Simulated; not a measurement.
# Formation energy and levels of the antisite Si_Mg (site 2) in CaMg3Si4O12 (C2)

Charge states of Si_Mg (site 2) in CaMg3Si4O12 (C2), set against the band edges. Model: a cell of 80 host atoms with 1 Mg taken out and 1 Si put in.

Calculated with an electronic-structure code; place-levels on PBEsol runs: charge-transition levels and formation energies with image-charge correction and potential alignment at the atomic sites.

**1. The starting structure**

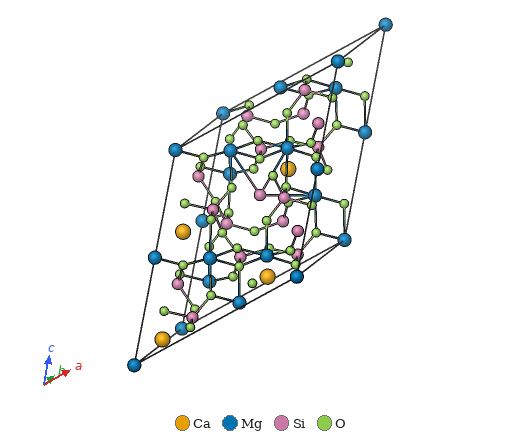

Start, viewed slightly off an axis; calcium orange, magnesium blue, silicon pink, oxygen green. Bonds to atoms that aren't drawn are left out. Some periodic images of atoms are drawn too.

The cell holds 80 atoms: 4 Ca, 11 Mg, 17 Si and 48 O. Cell: a = 10.321 Å, b = 9.607 Å, c = 13.176 Å, α = 51.0°, β = 61.9°, γ = 82.7°. It derives from CaMg3Si4O12 (space group C2). Nearest the centre at fractional (0.372, 0.628, 0.372): Si13 at 0.00 Å, O43 at 2.02 Å, O46 at 2.02 Å, O50 at 2.03 Å, O55 at 2.03 Å, O77 at 2.97 Å, O73 at 2.97 Å, O65 at 2.99 Å.

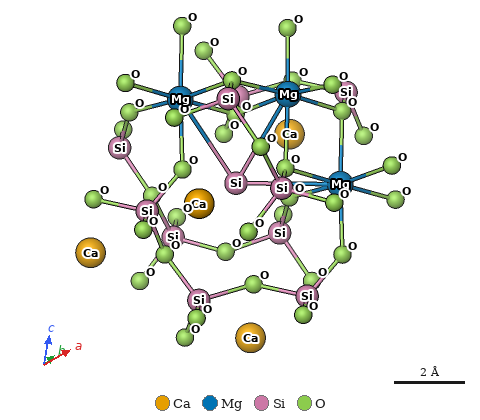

The atoms within 5 Å of the centre.

Screening for the image-charge correction: ε∞ = principal values (2.94, 2.96, 3.04), ε0 = principal values (7.02, 8.02, 8.51), computed on the host (DFPT, PBEsol).

The cell's shortest repeat is 9.6 Å.

**2. The runs of each charge state**

Levels follow from differences of total energies between charge states, each relaxed by itself.

Each atom starts 0.05 Å or so off its site in a random direction: a symmetric start keeps its symmetry, and would miss off-centre moves and Jahn–Teller distortions. Forces are taken at one point at (¼, ¼, ¼). The cell holds 1 electron fewer than the neutral one, with a uniform background that keeps it neutral on the whole. The electron count is odd, so at least one spin is unpaired; this run locks the moment at 1 μB.

The sampling was tested on the host first: at the k-points planned (1x1x1 shifted 0.25 0.25 0.25) its energy lies 0.001 eV an atom from the dense-mesh value, under the bound of 0.02 eV set for this test; that bounds the host's error, not the defect's.

One state's input; the others differ in charge, spin, start and seed, and in occupations where the table says so.

Input file qp1_M1.relax/input.yaml:

```yaml
crystal:
  lattice:
    - [-1.56522574, 8.88673613, 5.01060885]
    - [8.16220748, 0.0, 5.06687067]
    - [9.72743322, 8.88673613, 0.05626182]
  atoms:
    - { symbol: Ca, position: [0.40057932, 0.09942068, 0.40057932] }
    - { symbol: Ca, position: [0.40057932, 0.09942068, 0.90057932] }
[... 3 atom lines left out ...]
    - { symbol: Mg, position: [0.20434025, 0.29565975, 0.70434025] }
    - { symbol: Mg, position: [0.70434025, 0.79565975, 0.20434025] }
[... 4 atom lines left out ...]
    - { symbol: Mg, position: [0.54814516, 0.45185484, 0.54814516] }
    - { symbol: Si, position: [0.37229638, 0.62770362, 0.37229638] }
[... 3 atom lines left out ...]
    - { symbol: Si, position: [0.14703778, 0.34875196, 0.44414835] }
[... 3 atom lines left out ...]
    - { symbol: Si, position: [0.44414835, 0.06006191, 0.14703778] }
[... 3 atom lines left out ...]
    - { symbol: Si, position: [0.10340743, 0.90791398, 0.30247224] }
[... 1 atom line left out ...]
    - { symbol: Si, position: [0.60340743, 0.40791398, 0.30247224] }
[... 1 atom line left out ...]
    - { symbol: Si, position: [0.30247224, 0.68620635, 0.10340743] }
    - { symbol: Si, position: [0.30247224, 0.68620635, 0.60340743] }
[... 12 atom lines left out ...]
    - { symbol: O, position: [0.56554872, 0.54019463, 0.3446763] }
[... 2 atom lines left out ...]
    - { symbol: O, position: [0.3446763, 0.54958035, 0.56554872] }
[... 3 atom lines left out ...]
    - { symbol: O, position: [0.23958827, 0.37304052, 0.50408905] }
[... 4 atom lines left out ...]
    - { symbol: O, position: [0.50408905, 0.88328216, 0.23958827] }
[... 3 atom lines left out ...]
    - { symbol: O, position: [0.51344268, 0.40595329, 0.23249688] }
[... 2 atom lines left out ...]
    - { symbol: O, position: [0.23249688, 0.84810715, 0.51344268] }
[... 2 atom lines left out ...]
    - { symbol: O, position: [0.45978569, 0.79368823, 0.05974129] }
[... 3 atom lines left out ...]
    - { symbol: O, position: [0.05974129, 0.68678478, 0.45978569] }
[... 3 atom lines left out ...]
    - { symbol: O, position: [0.28693546, 0.96796815, 0.1809872] }
[... 3 atom lines left out ...]
    - { symbol: O, position: [0.1809872, 0.56410919, 0.28693546] }
[... 2 atom lines left out ...]
    - { symbol: O, position: [0.6809872, 0.06410919, 0.78693546] }
  host:
    repeats: [1, 1, 1]
    atoms:
      - { symbol: Ca, position: [0.40057932, 0.09942068, 0.40057932] }
      - { symbol: Ca, position: [0.40057932, 0.09942068, 0.90057932] }
      # ... 78 more atoms of the perfect host
total_charge: 1
basis:
  ecutwfc: 420
  xc_grid: 2
hamiltonian:
  xc: pbesol
kpoints:
  mp_grid: { grid: [1, 1, 1], shift: [0.25, 0.25, 0.25] }
magnetization:
  spin_polarized: true
  initial_magnetization: 1
  spin_locking: { lock_magnetization: hard }
scf:
  occupations: { method: fixed }
  max_iter: 60
output:
  forces: true
  charged_corrections:
    epsilon: [[2.95, 0.0, 0.03], [0.0, 2.96, 0.0], [0.03, 0.0, 3.03]]
    static_epsilon: [[8.32, 0.0, -0.49], [0.0, 8.02, 0.0], [-0.49, 0.0, 7.21]]
    defect_position: [0.372296, 0.627704, 0.372296]
relax:
  f_tol: 0.02
  max_steps: 80
  random_displacement: { amplitude: 0.05, seed: 1192 }
checkpoint:
  write: "../qp1_M1.relax.run"
  compress: false
  write_wavefunctions: true
  write_every: 100000
```

Command:

```sh
> dft run input.yaml --threads 4 --pin off --max-ram 7536MiB --backend cpu --events-out ev --progress --plain --runs-dir out
```

The relaxed structure is kept and the sampling changed to a 2×2×2 shifted mesh.

The run of this state that the levels use, under PBEsol:

Input file qp1_M1.point/input.yaml:

```yaml
crystal:
  checkpoint: "../qp1_M1.relax.run"
  host: checkpoint
total_charge: 1
basis:
  ecutwfc: 420
  xc_grid: 2
hamiltonian:
  xc: pbesol
kpoints:
  mp_grid: { grid: [2, 2, 2], shift: [0.5, 0.5, 0.5] }
magnetization:
  spin_polarized: true
  initial_magnetization: 1
  spin_locking: { lock_magnetization: hard }
scf:
  occupations: { method: fermi_dirac, width: 0.01 }
  max_iter: 60
output:
  forces: true
  eigenvalues: true
  charged_corrections:
    epsilon: [[2.95, 0.0, 0.03], [0.0, 2.96, 0.0], [0.03, 0.0, 3.03]]
    static_epsilon: [[8.32, 0.0, -0.49], [0.0, 8.02, 0.0], [-0.49, 0.0, 7.21]]
    defect_position: [0.372296, 0.627704, 0.372296]
  eigenstates: { localisation: true }
  populations: true
  efg: {}
checkpoint:
  read: "../qp1_M1.relax.run"
  write: "../qp1_M1.point.run"
  compress: false
  write_wavefunctions: false
  write_every: 100000
```

Relaxations under PBEsol at one point at (¼, ¼, ¼); times on 4 threads of Arm Neoverse V1, shared host:

```
charge  moment (μB)  occupations    outcome  steps  largest displacement against the far atoms (Å)     time
     0            0        fixed  converged     11                                            0.44  2.5 min
    +1            1        fixed  converged      7                                            0.17  3.5 min
    +2            0        fixed  converged      9                                            0.53  2.4 min
```

Single points under PBEsol at a 2×2×2 shifted mesh; times on 4 threads of Arm Neoverse V1, shared host:

```
charge  moment (μB)  occupations    outcome     time
     0            0  fermi-dirac  converged    2 min
    +1            1  fermi-dirac  converged  3.7 min
    +2            0  fermi-dirac  converged  1.7 min
```

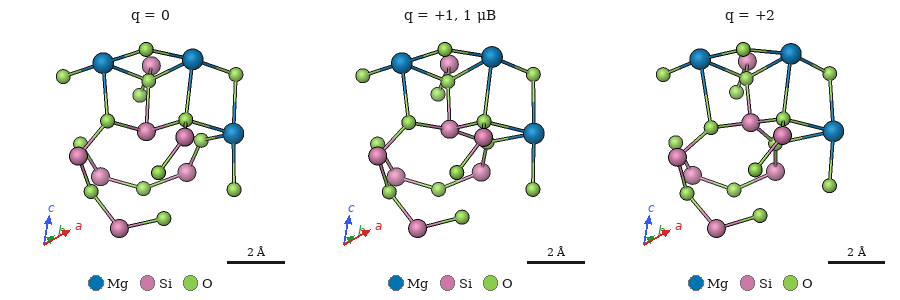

The structures near the centre after relaxation with PBEsol, by charge.

Distances (Å) from Si13 to the nearest atoms after relaxation with PBEsol:

```
charge  moment (μB)      1.      2.      3.      4.       5.       6.
     0            0  O 1.87  O 1.88  O 1.89  O 2.60   O 2.95  Mg 2.96
    +1            1  O 1.76  O 1.76  O 1.87  O 1.87  Mg 2.99  Mg 2.99
    +2            0  O 1.65  O 1.65  O 1.68  O 1.68  Mg 2.98  Mg 2.98
```

**3. Levels against the band edges, PBEsol**

A charged cell interacts with its images and the background, and its potential has another zero than the host's. place-levels removes the first by a point-charge model, screened by the static dielectric constant since the ions have relaxed around the charge, and the second by comparing potentials at atoms far from the defect.

The host is a run of the defect-free crystal in the same cutoffs, grids and k-points, so that basis and sampling errors cancel in part in the differences. Its band edges come from a run of the primitive cell that searches the zone for them. The host is run in a cell of 40 atoms on a matching mesh. Chemical potentials are energies per atom of Mg (hcp) and Si (diamond), run with the same functional and cutoff.

Input file levels.point.yaml:

```yaml
host:
  run: host.point.run
  levels_from: { run: edges.point.run }
states: [q0.point.run, qp1_M1.point.run, qp2.point.run]
geometry_from:
  q0.point.run: q0.relax.run
  qp1_M1.point.run: qp1_M1.relax.run
  qp2.point.run: qp2.relax.run
  host.point.run: host.relax.run
chemical_potentials:
  Mg:
    energy: -1912.053531
    dataset: "<sha256 of the dataset>"
  Si:
    energy: -621.491642
    dataset: "<sha256 of the dataset>"
epsilon:
  - [2.95, 0.0, 0.03]
  - [0.0, 2.96, 0.0]
  - [0.03, 0.0, 3.03]
static_epsilon:
  - [8.32, 0.0, -0.49]
  - [0.0, 8.02, 0.0]
  - [-0.49, 0.0, 7.21]
vertical:
  - { from: qp1_M1.point.run, to: qp1_M1.point_neutral.run }
  - { from: qp2.point.run, to: qp2.point_neutral.run }
```

Command:

```sh
> dft place-levels levels.point.yaml -- --threads 4 --pin off --max-ram 7536MiB
```

Numbers of over 12 decimals in the logs are rounded to 6 here.

Output:

```text
[... repeated set-up lines and file paths are left out, and long positions are rounded to six places ...]
(+2/+1) 2.608 eV above the valence edge, 2.186 eV under the conduction edge
(+1/0) 2.657 eV above the valence edge, 2.137 eV under the conduction edge
formation energy of charge +2: -1.675 eV with the Fermi level at the valence edge
formation energy of charge +1: +0.934 eV with the Fermi level at the valence edge
formation energy of charge 0: +3.591 eV with the Fermi level at the valence edge
vertical +1 to 0: no energy, since no alignment is typed
  the change from vertical[0].from (qp1_M1.point.run) to vertical[0].to (qp1_M1.point_neutral.run): by its spins about the atoms it stands at 0.377 0.613 0.377, with an rms radius of about 2.2 Å (1.2 1.4 1.2 Å across the planes of the cell's vectors); [...]
vertical +2 to 0: no energy, since no alignment is typed
  the change from vertical[1].from (qp2.point.run) to vertical[1].to (qp2.point_neutral.run): by its potential at epsilon [[2.95, 0, 0.03], [0, 2.96, 0], [0.03, 0, 3.03]] it stands at 0.385 0.576 0.388, with an rms radius of about 4.1 Å (2.3 2.7 2.2 Å across [...]
  edges by pbesol of host.levels_from (edges.point.run), its mesh sampled to repeats of 31.50 Å (the valence edge +0.015 eV and the conduction edge -0.376 eV from those of the host's own run), gap 4.794 eV; the host is sampled to repeats of 20.64 Å
  the defect's cells are sampled to repeats of 20.64 Å, like sampling
  charge +2: -65817.9111 eV with its correction of +1.020 eV, at epsilon [[8.32, 0, -0.49], [0, 8.02, 0], [-0.49, 0, 7.21]], aligned at sites: -0.0447 eV, mean over 34 atomic sites at or beyond 4.80 Å from the defect at [0.3723, 0.6277, 0.3723], with [...]
  charge +1: -65809.6241 eV with its correction of +0.263 eV, at epsilon [[8.32, 0, -0.49], [0, 8.02, 0], [-0.49, 0, 7.21]], aligned at sites: -0.0141 eV, mean over 34 atomic sites at or beyond 4.80 Å from the defect at [0.3723, 0.6277, 0.3723], with [...]
  charge 0: +0.000 eV for its dipole among its images, +0.000 omitted
  of states[2] (qp2.point.run): it parts from the run at its places by a charge that spreads by about 2.7 Å along one vector (1.3 Å or more is wide), by its potential at epsilon [[2.95, 0, 0.03], [0, 2.96, 0], [0.03, 0, 3.03]], taken for that of held ions [...]
  of states[1] (qp1_M1.point.run): it parts from the run at its places by a charge that spreads by about 1.4 Å along one vector (1.3 Å or more is wide), by the spins about the atoms, where the cell does not tell a trapped carrier from a band state. [...]
  of states[0] (q0.point.run): its displacements don't fall off away from the defect: farther atoms stand 0.051 Å off the host's places. [...]
  of vertical[0].from (qp1_M1.point.run): its displacements don't fall off away from the defect: farther atoms stand 0.047 Å off the host's places. [...]
  of vertical[0].to (qp1_M1.point_neutral.run): its displacements don't fall off away from the defect: farther atoms stand 0.047 Å off the host's places. [...]
  of vertical[1].from (qp2.point.run): its displacements don't fall off away from the defect: farther atoms stand 0.077 Å off the host's places. [...]
  of vertical[1].to (qp2.point_neutral.run): its displacements don't fall off away from the defect: farther atoms stand 0.077 Å off the host's places. [...]
```

Elapsed: 0.41 s, on 4 threads of Arm Neoverse V1, shared host.

Levels between the charges placed, in eV above the valence top:

```
        gap (eV)  (+2/+1)  (+1/0)
PBEsol      4.79     2.61    2.66
```

Corrections by state:

```
charge  moment (μB)  image terms and alignment (eV)  band filling (eV)                               ε used  over the lowest of its charge, as the program ranks them, band filling apart (eV)
    +2          0.0                           1.020                  -  principal values (7.02, 8.02, 8.51)                                                                              0.000
    +1          1.0                           0.263                  -  principal values (7.02, 8.02, 8.51)                                                                              0.000
     0          0.0                           0.000                  -                                    -                                                                              0.000
```

The charged structures listed were also run neutral, and place-levels reads from each pair, by the potential or the spins, how wide the charge is by which they differ; that can be the carrier of either run.

```
charge  rms radius (Å)  spread where it is widest against the cell (Å)  wide from (Å)  reading
    +2             4.1                                            2.65           1.25     wide
    +1             2.2                                            1.40           1.25     wide
```

The neutral runs of these pairs need not share the spin of the lowest neutral state, and very wide values only mean spread over the cell.

From the program's caveats on the states, each cut to its opening words:

- charge +2: it parts from the run at its places by a charge that spreads by about 2.7 Å along one vector (1.3 Å or more is wide), by its potential at epsilon [[2.95, 0, [...]
- charge +2: the far atoms show a dipole or second moment of the defect's charge, for which the correction takes or leaves out 0.053 eV: further moments aren't read, and [...]
- charge +2: its displacements don't fall off away from the defect: farther atoms stand 0.077 Å off the host's places
- charge +1 (1 μB): it parts from the run at its places by a charge that spreads by about 1.4 Å along one vector (1.3 Å or more is wide), by the spins about the atoms, where the [...]
- charge +1 (1 μB): its displacements don't fall off away from the defect: farther atoms stand 0.047 Å off the host's places
- charge 0: its displacements don't fall off away from the defect: farther atoms stand 0.051 Å off the host's places

Chemical potentials of the elements' reference phases, run alike. Formation energies (elemental references), with the Fermi level at the valence top and at the conduction bottom (gap 4.79 eV):

```
charge  at valence top (eV)  at conduction bottom (eV)  correction included (eV)
    +2                -1.67                       7.91                      1.02
    +1                 0.93                       5.73                      0.26
     0                 3.59                       3.59                      0.00
```

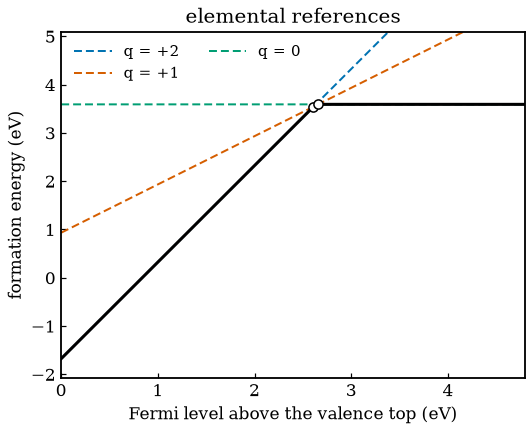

Formation energy against Fermi level; the thick line follows the lowest charge state and circles mark the transition levels.

The charge transition levels (eV, zero at the valence-band top of the host):

```
        conduction bottom  valence top
Si_Mg2               4.79         0.00
```

```
          level  energy (eV)
Si_Mg2  (+2/+1)         2.61
Si_Mg2   (+1/0)         2.66
```

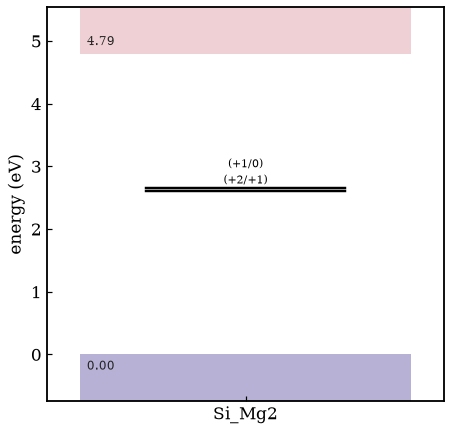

Charge transition levels. Shaded: valence and conduction bands.

**4. Effect of the sampling**

The relaxations' own energies give the levels at their sampling, for comparison.

Input file levels.relax_mesh.yaml:

```yaml
host:
  run: host.relax.run
  levels_from: { run: edges.relax.run }
states: [q0.relax.run, qp1_M1.relax.run, qp2.relax.run]
chemical_potentials:
  Mg:
    energy: -1912.053531
    dataset: "<sha256 of the dataset>"
  Si:
    energy: -621.491642
    dataset: "<sha256 of the dataset>"
```

Command:

```sh
> dft place-levels levels.relax_mesh.yaml -- --threads 4 --pin off --max-ram 7536MiB
```

Output:

```text
(+2/+1) 2.612 eV above the valence edge, 2.182 eV under the conduction edge
(+1/0) 2.630 eV above the valence edge, 2.164 eV under the conduction edge
formation energy of charge +2: -1.672 eV with the Fermi level at the valence edge
formation energy of charge +1: +0.940 eV with the Fermi level at the valence edge
formation energy of charge 0: +3.570 eV with the Fermi level at the valence edge
  edges by pbesol of host.levels_from (edges.relax.run), its mesh sampled to repeats of 31.50 Å (the valence edge +0.022 eV and the conduction edge -0.376 eV from those of the host's own run), gap 4.794 eV; the host is sampled to repeats of 10.32 Å
[... the lines on each state left out ...]
```

The job ended after 0.16 s (4 threads).

Levels between neighbouring charges, in eV above the valence top:

```
                        gap (eV)  (+2/+1)  (+1/0)
one point at (¼, ¼, ¼)      4.79     2.61    2.63
  a 2×2×2 shifted mesh      4.79     2.61    2.66
```

Going from one point at (¼, ¼, ¼) to a 2×2×2 shifted mesh moves the levels that carry no band-filling term by up to 0.03 eV and formation energies against the elements by up to 0.02 eV.

**5. What a wrong or other choice does**

In this try the input is made faulty on purpose, to show what that does.

A choice is tested by changing it alone.

levels.try0.yaml is levels.point.yaml with these lines changed:

```diff
-  - [8.32, 0.0, -0.49]
-  - [0.0, 8.02, 0.0]
-  - [-0.49, 0.0, 7.21]
+  - [2.95, 0.0, 0.03]
+  - [0.0, 2.96, 0.0]
+  - [0.03, 0.0, 3.03]
```

Command:

```sh
> dft place-levels levels.try0.yaml -- --threads 4 --pin off --max-ram 7536MiB
```

Output:

```text
(+2/+1) 1.728 eV above the valence edge, 3.066 eV under the conduction edge
(+1/0) 2.348 eV above the valence edge, 2.446 eV under the conduction edge
formation energy of charge +2: -0.485 eV with the Fermi level at the valence edge
formation energy of charge +1: +1.243 eV with the Fermi level at the valence edge
formation energy of charge 0: +3.591 eV with the Fermi level at the valence edge
vertical +1 to 0: no energy, since no alignment is typed
vertical +2 to 0: no energy, since no alignment is typed
[...]
[... the lines on each state left out ...]
```

Wall time 0.41 s (4 threads of Arm Neoverse V1, shared host).

The change: the electronic dielectric constant for relaxed ions.

Levels in eV above the valence top; the changed ones are not the defect's:

```
           gap (eV)  (+2/+1)  (+1/0)
  changed      4.79     1.73    2.35
as set up      4.79     2.61    2.66
```

The largest shift is 0.88 eV.

**6. Outcome**

```
gap of the host                                                             : 4.79 eV (PBEsol)
level (plus 2/plus 1)                                                       : 2.61 eV above the valence top
level (plus 1/0)                                                            : 2.66 eV above the valence top
lowest of the charges placed, just above the valence top (0.02 eV)          : +2
lowest of the charges placed, just below the conduction bottom (0.02 eV)    : 0
lowest formation energy at mid-gap of the charges run, elemental references : 3.12 eV
```

In words: Of the charges placed (0, +1 and +2), the lowest changes at 2.61 eV (+2/+1) and 2.66 eV (+1/0) above the valence top, in a gap of 4.79 eV. Charges above +2 and below 0 were not placed, so these runs say nothing of levels that involve them. States placed: +2 at 0 μB; +1 at 1 μB; 0 at 0 μB. Other spin states or structures, where not listed, weren't placed. Going from one point at (¼, ¼, ¼) to a 2×2×2 shifted mesh moves the levels that carry no band-filling term by up to 0.03 eV and formation energies against the elements by up to 0.02 eV. Limits: PBEsol makes the gap too small and tends to spread out bound carriers; where a gas molecule sets a chemical potential or the host's formation energy, its binding is uncorrected.

[Logs are printed without paths, hosts, clocks, repeated set-up lines and the standing remarks that a program may print on its own settings, such as how far it seeks lower states.]

[Hosts, paths, dates, database ids (printed as entryN), source tags and the programs' standing remarks are cut or masked in the printed files.]

[Where a table of states has a column of steps, it counts the stored structures, which are thinned; the runs took as many ionic steps or more.]

[A defect's name tells the site on which it was built; relaxed atoms can leave that site.]

[For some hosts the program warned that the k-mesh of the response run may be too coarse for force constants and the static dielectric constant; such warnings are not shown here.]
